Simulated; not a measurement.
**Run report: C, geometry relaxation (part 1 of 3)**

C (slab, 13 atoms in the cell), computed with DFT PBE, scalar-relativistic, plane waves, PAW, PAW set soft_1, no spin polarisation.

The structure derives from a Materials Project entry. The input holds or restrains some coordinates.

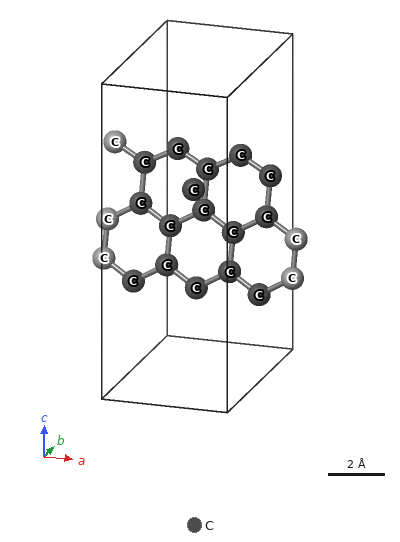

*The starting structure (ball-and-stick view of the cell of the calculation, with the vacuum cut short, seen slightly off an axis; neighbours outside the cell are drawn fainter).*

Input file
```yaml
crystal:
  lattice:
    - [4.9326910637, 0.0, 0.0]
    - [-1.2331727659, 8.7858796705, 0.0]
    - [0.0, 0.0, 20.2907137603]
  atoms:
    - { symbol: C, position: [0.0197005045, 0.078802018, 0.1971345142] }
    - { symbol: C, position: [0.5197005045, 0.078802018, 0.1971345142] }
    - { symbol: C, position: [0.2746256306, 0.0985025225, 0.2311704236] }
    - { symbol: C, position: [0.7746256306, 0.0985025225, 0.2311704236] }
    - { symbol: C, position: [0.2844758829, 0.1379035315, 0.2992422423] }
    - { symbol: C, position: [0.7844758829, 0.1379035315, 0.2992422423] }
    - { symbol: C, position: [0.0392967055, 0.1571967531, 0.3324023561] }
    - { symbol: C, position: [0.5392967055, 0.1571967531, 0.3324023561] }
    - { symbol: C, position: [0.0496769843, 0.1987214031, 0.4035397279] }
    - { symbol: C, position: [0.5496769843, 0.1987214031, 0.4035397279] }
    - { symbol: C, position: [0.3040736562, 0.2163109382, 0.4332382717] }
    - { symbol: C, position: [0.8040736562, 0.2163109382, 0.4332382717] }
    - { symbol: C, position: [0.5540736562, 0.9663109382, 0.3918780487] }
basis:
  ecutwfc: 420
kpoints:
  mp_grid: { grid: [6, 3, 1] }
hamiltonian:
  xc: pbe
  pseudopotentials: { kind: paw, paw: { folder: soft_1 } }
scf:
  occupations: { method: gaussian, width: 0.1 }
output:
  forces: true
  eigenvalues: true
relax:
  adjacent_minimum: "off"
  f_tol: 0.025
  max_steps: 16
  constraints:
    - { sites: [0, 1, 2, 3, 4, 5, 6, 7, 8, 9, 10, 11] }
    - { sites: [12], fix: xy }
efield:
  axis: 3
  dipole_correction: true
  ramp_width: 0.04
```

Launched with:
```bash
dft run input.yaml --threads 4 --pin off --max-ram 12288MiB --backend cpu --events-out ev --progress --plain --runs-dir out
```

The program's output
```
Engine: dft, x86_64-unknown-linux-gnu
Pseudopotentials: kind: paw
Pseudopotential: C, paw, valence charge 4, recommended cutoff 420 eV (normal), [file]
Functional definition: PBE
  parameter kappa = 0.804
  parameter beta = 0.06672455060314922
  exchange = pbe_x(kappa = kappa, mu = beta*pi^2/3)
  correlation = pbe_c(beta = beta)
Crystal: 13 atoms, lattice volume = 879.360 Å³
Basis set: ecut = 420 eV, 17169 PW (Γ), exchange–correlation on 72×120×288 points (8 copies of the dense FFT grid, shifted against one another)
Bands: 39, of which v1, the nominal top of the filled ones, is band 26 counted from 1 (25 counted from 0)
Symmetry: 1 space group operations
Space group: P1 (ITA 1), of the structure as read, at distance tolerance 9.6e-5 Å
k-points: 10 of 18 (time reversal used)
Non-local potential: C, projectors of the file, l = 0: 2, l = 1: 2, l = 2: 1
PAW form: soft (Blöchl's): semilocal exchange-correlation on the pseudo side does not see the compensation charge
PAW one-centre angular grid: C, 110 points (default); XC on 64 Gauss nodes
Initial density: superposition of atomic densities (neutral atoms: chi_scale 0, normalization atom)
Initial wavefunctions: pseudopotential atomic-orbital guess
Functional: x = pbe(κ = 0.804, μ = 0.2195149727645171), c = pbe(β = 0.06672455060314922)
SCF iter   1: F=—  HF=-3251.352573 eV  |F-HF|=—  |Δ(HF+E_count)|=         —  Δρ=5.31e-2  dr2=4.07e1  ethr=3.10e-3  p=0.000 e·Å  D=7.23e-8 V/Å  ΔV_dip=-0.00 eV  dr2_dipole=1.10e0  V_vac-E_F(+/−)=8.36/8.36 eV  ⟨swp⟩=10.1  Hψ=2341  notcnv=0  defer=21
efield: sawtooth ramp at fractional position 0.7952 (placed from the atoms, in the widest stretch of the axis that holds none; the zero of the levels goes with the place), width 0.0400; the density the first Hamiltonian is built on has a dipole p = 0.000 e·Å; the dipole correction subtracts the counter field D = 7.23e-8 V/Å, which shifts the + side's vacuum level by -0.00 eV against the − side's; the planar-averaged density in the ramp window peaks in size at 2.6e-7 e/Å³
preconditioner: auto → LDOS  [insulator: Δε(μ)=0.119 eV  Ē_g=12.682 eV  σ=0.100 eV  W_gap=0.60  n_scr=76 (ndim 8)  ℏωp=8.8 eV  f_vac=0.759  D(μ)=5.66/eV (n_scr^D=16)  ε∞_Penn≈1.5  β→1.0]
SCF iter   2: F=—  HF=-3250.738099 eV  |F-HF|=—  |Δ(HF+E_count)|=   6.14e-1  Δρ=7.21e-2  dr2=1.31e2  ethr=3.10e-3  p=0.050 e·Å  D=1.03e-2 V/Å  ΔV_dip=-0.21 eV  dr2_dipole=6.87e0  V_vac-E_F(+/−)=6.53/6.74 eV  ⟨swp⟩=3.2  Hψ=1030  notcnv=0  defer=76  recentre
SCF iter   3: F=—  HF=-3244.549848 eV  |F-HF|=—  |Δ(HF+E_count)|=    6.19e0  Δρ=2.94e-2  dr2=1.89e1  ethr=3.10e-3  p=-0.052 e·Å  D=-1.08e-2 V/Å  ΔV_dip=0.22 eV  dr2_dipole=1.08e0  V_vac-E_F(+/−)=7.29/7.07 eV  ⟨swp⟩=3.0  Hψ=870  notcnv=0  defer=54
SCF iter   4: F=—  HF=-3242.173339 eV  |F-HF|=—  |Δ(HF+E_count)|=    2.38e0  Δρ=7.46e-3  dr2=5.36e-1  ethr=3.10e-3  p=0.010 e·Å  D=2.02e-3 V/Å  ΔV_dip=-0.04 eV  dr2_dipole=2.53e-2  V_vac-E_F(+/−)=6.30/6.34 eV  ⟨swp⟩=2.0  Hψ=777  notcnv=0  defer=71
SCF iter   5: F=—  HF=-3242.185468 eV  |F-HF|=—  |Δ(HF+E_count)|=   1.21e-2  Δρ=9.31e-3  dr2=2.38e0  ethr=1.03e-3  p=0.037 e·Å  D=7.58e-3 V/Å  ΔV_dip=-0.15 eV  dr2_dipole=1.67e-1  V_vac-E_F(+/−)=6.23/6.39 eV  ⟨swp⟩=2.3  Hψ=414  notcnv=0  defer=65  recentre
SCF iter   6: F=—  HF=-3242.418504 eV  |F-HF|=—  |Δ(HF+E_count)|=   2.33e-1  Δρ=1.55e-2  dr2=5.34e0  ethr=1.03e-3  p=0.025 e·Å  D=5.23e-3 V/Å  ΔV_dip=-0.11 eV  dr2_dipole=2.82e-1  V_vac-E_F(+/−)=6.11/6.22 eV  ⟨swp⟩=2.3  Hψ=440  notcnv=0  defer=65
SCF iter   7: F=—  HF=-3242.150118 eV  |F-HF|=—  |Δ(HF+E_count)|=   2.68e-1  Δρ=4.15e-3  dr2=4.44e-1  ethr=1.03e-3  p=0.046 e·Å  D=9.46e-3 V/Å  ΔV_dip=-0.19 eV  dr2_dipole=5.07e-2  V_vac-E_F(+/−)=6.07/6.26 eV  ⟨swp⟩=2.0  Hψ=450  notcnv=0  defer=65
SCF iter   8: F=—  HF=-3242.141781 eV  |F-HF|=—  |Δ(HF+E_count)|=   8.34e-3  Δρ=6.94e-4  dr2=1.15e-2  ethr=8.54e-4  p=0.058 e·Å  D=1.20e-2 V/Å  ΔV_dip=-0.24 eV  dr2_dipole=1.47e-3  V_vac-E_F(+/−)=6.03/6.28 eV  ⟨swp⟩=1.0  Hψ=367  notcnv=0  defer=65
SCF iter   9: F=—  HF=-3242.145925 eV  |F-HF|=—  |Δ(HF+E_count)|=   4.14e-3  Δρ=3.00e-3  dr2=2.46e-1  ethr=2.21e-5  p=0.067 e·Å  D=1.37e-2 V/Å  ΔV_dip=-0.28 eV  dr2_dipole=2.04e-2  V_vac-E_F(+/−)=6.00/6.28 eV  ⟨swp⟩=2.1  Hψ=453  notcnv=0  defer=65
SCF iter  10: F=—  HF=-3242.141525 eV  |F-HF|=—  |Δ(HF+E_count)|=   4.40e-3  Δρ=3.47e-4  dr2=2.87e-3  ethr=2.21e-5  p=0.065 e·Å  D=1.35e-2 V/Å  ΔV_dip=-0.27 eV  dr2_dipole=2.11e-4  V_vac-E_F(+/−)=5.98/6.26 eV  ⟨swp⟩=1.0  Hψ=325  notcnv=0  defer=65
SCF iter  11: F=—  HF=-3242.141552 eV  |F-HF|=—  |Δ(HF+E_count)|=   2.72e-5  Δρ=3.28e-4  dr2=2.81e-3  ethr=5.51e-6  p=0.067 e·Å  D=1.38e-2 V/Å  ΔV_dip=-0.28 eV  dr2_dipole=2.23e-4  V_vac-E_F(+/−)=5.97/6.25 eV  ⟨swp⟩=1.2  Hψ=327  notcnv=0  defer=65
SCF iter  12: F=—  HF=-3242.141516 eV  |F-HF|=—  |Δ(HF+E_count)|=   3.62e-5  Δρ=1.56e-4  dr2=6.32e-4  ethr=5.40e-6  p=0.068 e·Å  D=1.40e-2 V/Å  ΔV_dip=-0.28 eV  dr2_dipole=4.44e-5  V_vac-E_F(+/−)=5.97/6.25 eV  ⟨swp⟩=1.0  Hψ=325  notcnv=0  defer=65
SCF iter  13: F=-3242.141498 eV  HF=-3242.141504 eV  |F-HF|=5.87e-6  |Δ(HF+E_count)|=   1.21e-5  Δρ=1.93e-5  dr2=8.73e-6  ethr=3.00e-8  p=0.068 e·Å  D=1.41e-2 V/Å  ΔV_dip=-0.29 eV  dr2_dipole=1.35e-6  V_vac-E_F(+/−)=5.97/6.25 eV  ⟨swp⟩=26.2  Hψ=3277  notcnv=0
SCF 1 converged in 13 iterations: F = -3242.141498 eV  dr2 = 8.73e-6
  greatest PAW one-centre occupation: 0.774 electrons in one spin orbital (limit 2), on the C atom at site 12 (counted from 0), in its partial waves of l = 0
relax step   1: F+E_penalty+E_count = -3242.14149780 eV  Δ(F+E_penalty+E_count) = +0.000e0 eV  max|allowed force component| = 4.054e-1 eV/Å  Δτ_max = 0.0000 Å  (13 SCF iters, dr2 threshold 1.56e-5 eV, accepted)
Initial density: handed on by an earlier stage of this run
Initial wavefunctions: those handed on with the density
iter 1 solved again at ethr=2.38e-4 eV; its pass at ethr=3.10e-3 eV (dr2=1.24e-1 eV) is discarded
SCF iter   1: F=—  HF=-3242.183928 eV  |F-HF|=—  |Δ(HF+E_count)|=         —  Δρ=2.49e-3  dr2=1.27e-1  ethr=2.38e-4  p=0.068 e·Å  D=1.41e-2 V/Å  ΔV_dip=-0.29 eV  dr2_dipole=4.46e-3  V_vac-E_F(+/−)=5.98/6.27 eV  ⟨swp⟩=1.0  Hψ=1090  notcnv=0  defer=65
efield: sawtooth ramp at fractional position 0.7952 (handed on by an earlier solve), width 0.0400; the density the first Hamiltonian is built on has a dipole p = 0.068 e·Å; the dipole correction subtracts the counter field D = 1.41e-2 V/Å, which shifts the + side's vacuum level by -0.29 eV against the − side's; the planar-averaged density in the ramp window peaks in size at 3.9e-7 e/Å³
preconditioner: auto → LDOS  [metal: Δε(μ)=0.028 eV  Ē_g=11.621 eV  σ=0.100 eV  W_gap=0.16  n_scr=76 (ndim 8)  ℏωp=9.0 eV  f_vac=0.780  D(μ)=17.33/eV (n_scr^D=104)  β→1.0]
SCF iter   2: F=—  HF=-3242.179678 eV  |F-HF|=—  |Δ(HF+E_count)|=   4.25e-3  Δρ=7.84e-4  dr2=8.61e-3  ethr=2.38e-4  p=0.066 e·Å  D=1.35e-2 V/Å  ΔV_dip=-0.27 eV  dr2_dipole=4.43e-4  V_vac-E_F(+/−)=5.98/6.25 eV  ⟨swp⟩=1.0  Hψ=325  notcnv=0  defer=65
SCF iter   3: F=—  HF=-3242.181557 eV  |F-HF|=—  |Δ(HF+E_count)|=   1.88e-3  Δρ=3.54e-4  dr2=2.58e-3  ethr=1.66e-5  p=0.064 e·Å  D=1.33e-2 V/Å  ΔV_dip=-0.27 eV  dr2_dipole=1.18e-5  V_vac-E_F(+/−)=5.99/6.25 eV  ⟨swp⟩=1.5  Hψ=399  notcnv=0  defer=65
SCF iter   4: F=—  HF=-3242.181635 eV  |F-HF|=—  |Δ(HF+E_count)|=   7.78e-5  Δρ=1.91e-4  dr2=8.13e-4  ethr=4.97e-6  p=0.064 e·Å  D=1.33e-2 V/Å  ΔV_dip=-0.27 eV  dr2_dipole=2.02e-5  V_vac-E_F(+/−)=5.99/6.25 eV  ⟨swp⟩=1.6  Hψ=333  notcnv=0  defer=65
SCF iter   5: F=—  HF=-3242.181625 eV  |F-HF|=—  |Δ(HF+E_count)|=   1.01e-5  Δρ=6.60e-5  dr2=8.32e-5  ethr=1.56e-6  p=0.064 e·Å  D=1.32e-2 V/Å  ΔV_dip=-0.27 eV  dr2_dipole=1.05e-7  V_vac-E_F(+/−)=5.99/6.25 eV  ⟨swp⟩=1.6  Hψ=360  notcnv=0  defer=65
SCF iter   6: F=—  HF=-3242.181628 eV  |F-HF|=—  |Δ(HF+E_count)|=   3.29e-6  Δρ=2.58e-5  dr2=1.45e-5  ethr=1.60e-7  p=0.064 e·Å  D=1.32e-2 V/Å  ΔV_dip=-0.27 eV  dr2_dipole=1.10e-6  V_vac-E_F(+/−)=5.99/6.25 eV  ⟨swp⟩=1.6  Hψ=416  notcnv=0  defer=65
SCF iter   7: F=-3242.181629 eV  HF=-3242.181629 eV  |F-HF|=2.51e-7  |Δ(HF+E_count)|=   1.23e-6  Δρ=1.13e-5  dr2=2.26e-6  ethr=1.98e-8  p=0.064 e·Å  D=1.32e-2 V/Å  ΔV_dip=-0.27 eV  dr2_dipole=8.08e-8  V_vac-E_F(+/−)=5.99/6.25 eV  ⟨swp⟩=15.1  Hψ=2231  notcnv=0
SCF 2 converged in 7 iterations: F = -3242.181629 eV  dr2 = 2.26e-6
  greatest PAW one-centre occupation: 0.773 electrons in one spin orbital (limit 2), on the C atom at site 12 (counted from 0), in its partial waves of l = 0
relax step   2: F+E_penalty+E_count = -3242.18162897 eV  Δ(F+E_penalty+E_count) = -4.013e-2 eV  max|allowed force component| = 3.515e-1 eV/Å  Δτ_max = 0.1060 Å  (7 SCF iters, dr2 threshold 1.03e-5 eV, accepted)
[... from here on the SCF iterations and repeated set-up lines of each step are left out, up to the last step ...]
SCF 3 converged in 7 iterations: F = -3242.242247 eV  dr2 = 6.50e-6
relax step   3: F+E_penalty+E_count = -3242.24224679 eV  Δ(F+E_penalty+E_count) = -6.062e-2 eV  max|allowed force component| = 2.835e-1 eV/Å  Δτ_max = 0.1950 Å  (7 SCF iters, dr2 threshold 7.72e-6 eV, accepted)
SCF 4 converged in 7 iterations: F = -3242.300071 eV  dr2 = 1.59e-5
relax step   4: F+E_penalty+E_count = -3242.30007080 eV  Δ(F+E_penalty+E_count) = -5.782e-2 eV  max|allowed force component| = 3.331e-1 eV/Å  Δτ_max = 0.1950 Å  (7 SCF iters, dr2 threshold 5.23e-5 eV, accepted)
SCF 5 converged in 7 iterations: F = -3242.379429 eV  dr2 = 1.73e-5
relax step   5: F+E_penalty+E_count = -3242.37942856 eV  Δ(F+E_penalty+E_count) = -7.936e-2 eV  max|allowed force component| = 4.927e-1 eV/Å  Δτ_max = 0.1950 Å  (7 SCF iters, dr2 threshold 7.22e-5 eV, accepted)
SCF 6 converged in 7 iterations: F = -3242.488425 eV  dr2 = 2.93e-5
relax step   6: F+E_penalty+E_count = -3242.48842494 eV  Δ(F+E_penalty+E_count) = -1.090e-1 eV  max|allowed force component| = 5.984e-1 eV/Å  Δτ_max = 0.1950 Å  (7 SCF iters, dr2 threshold 1.00e-4 eV, accepted)
SCF 7 converged in 7 iterations: F = -3242.600580 eV  dr2 = 5.04e-5
relax step   7: F+E_penalty+E_count = -3242.60057960 eV  Δ(F+E_penalty+E_count) = -1.122e-1 eV  max|allowed force component| = 4.835e-1 eV/Å  Δτ_max = 0.2000 Å  (7 SCF iters, dr2 threshold 1.00e-4 eV, accepted)
SCF 8 converged in 7 iterations: F = -3242.669475 eV  dr2 = 3.78e-5
relax step   8: F+E_penalty+E_count = -3242.66947474 eV  Δ(F+E_penalty+E_count) = -6.890e-2 eV  max|allowed force component| = 2.152e-1 eV/Å  Δτ_max = 0.1950 Å  (7 SCF iters, dr2 threshold 1.00e-4 eV, accepted)
SCF 9 converged in 7 iterations: F = -3242.684012 eV  dr2 = 3.03e-6
relax step   9: F+E_penalty+E_count = -3242.68401200 eV  Δ(F+E_penalty+E_count) = -1.454e-2 eV  max|allowed force component| = 9.779e-2 eV/Å  Δτ_max = 0.0946 Å  (7 SCF iters, dr2 threshold 9.17e-6 eV, accepted)
SCF 10 converged in 7 iterations: F = -3242.688743 eV  dr2 = 1.48e-6
relax step  10: F+E_penalty+E_count = -3242.68874299 eV  Δ(F+E_penalty+E_count) = -4.731e-3 eV  max|allowed force component| = 3.682e-2 eV/Å  Δτ_max = 0.0731 Å  (7 SCF iters, dr2 threshold 1.89e-6 eV, accepted)
SCF 11 converged in 9 iterations: F = -3242.689887 eV  dr2 = 2.80e-8
relax step  11: F+E_penalty+E_count = -3242.68988718 eV  Δ(F+E_penalty+E_count) = -1.144e-3 eV  max|allowed force component| = 1.412e-2 eV/Å  Δτ_max = 0.0471 Å  (9 SCF iters, accepted)
SCF 12 converged in 8 iterations: F = -3242.690171 eV  dr2 = 6.24e-8
relax step  12: F+E_penalty+E_count = -3242.69017135 eV  Δ(F+E_penalty+E_count) = -2.842e-4 eV  max|allowed force component| = 7.022e-3 eV/Å  Δτ_max = 0.0279 Å  (8 SCF iters, accepted)
SCF 13 converged in 8 iterations: F = -3242.690315 eV  dr2 = 6.31e-8
relax step  13: F+E_penalty+E_count = -3242.69031470 eV  Δ(F+E_penalty+E_count) = -1.434e-4 eV  max|allowed force component| = 4.542e-3 eV/Å  Δτ_max = 0.0262 Å  (8 SCF iters, accepted)
```

Time and hardware: the PBE relaxation behind this (13 atoms in its input) needed 2.1 min of wall time on 4 threads of AMD EPYC 7R43 (Zen 3), with a peak memory of 1.3 GiB. The host was shared, so the time is rough. The program was a development build.
